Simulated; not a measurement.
# W(100): what the surface adds to the bands

A slab of W (space group Im3̄m) with (100) faces, 10 atomic planes thick (a = 3.165 Å in the plane). Left: states weighed by their share in the top layers of the slab and the vacuum above. Right: by their share in a slice in the middle. Calculated with the PBE functional (a plane-wave cutoff of 420 eV and 12 × 12 × 1 k-points). Zero is the Fermi level.

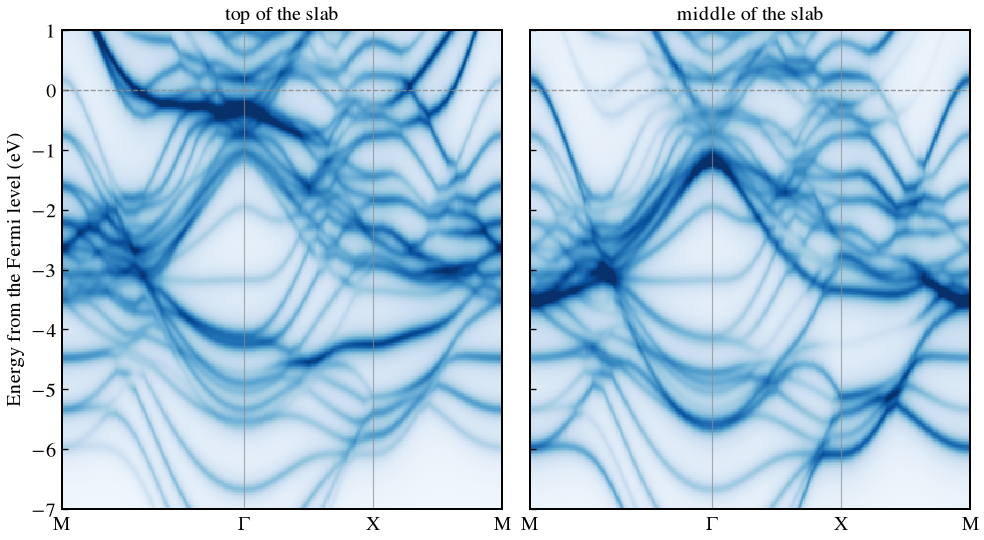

Some levels have almost nothing in the middle of the slab. At the labelled points these stand out:

| point | energy (eV) | weight in the two outer regions (%) | weight in the middle region (%) |
| --- | --- | --- | --- |
| Γ | −0.25 | 98 | 0 |
| Γ | −4.26 | 87 | 5 |

A surface state looks like this in a slab calculation. For comparison, half of all levels shown have more than 39 % of their weight in the outer regions and more than 27 % in the middle one. In a film of 10 planes other surface states can reach the middle too and so miss this list.

For this picture levels are drawn 180 meV wide (full width at half height), and joined by number between the computed points, so a crossing can look like a narrow gap; dark means much weight. Each panel has its own colour scale. The run has no spin–orbit coupling, which matters for W.

The run (SCF, states at listed k-points and DOS, PBE, W, 10 atoms, k-mesh 12×12×1, cutoff 420 eV) took 33 s on 4 threads of Arm Neoverse V1, shared host.
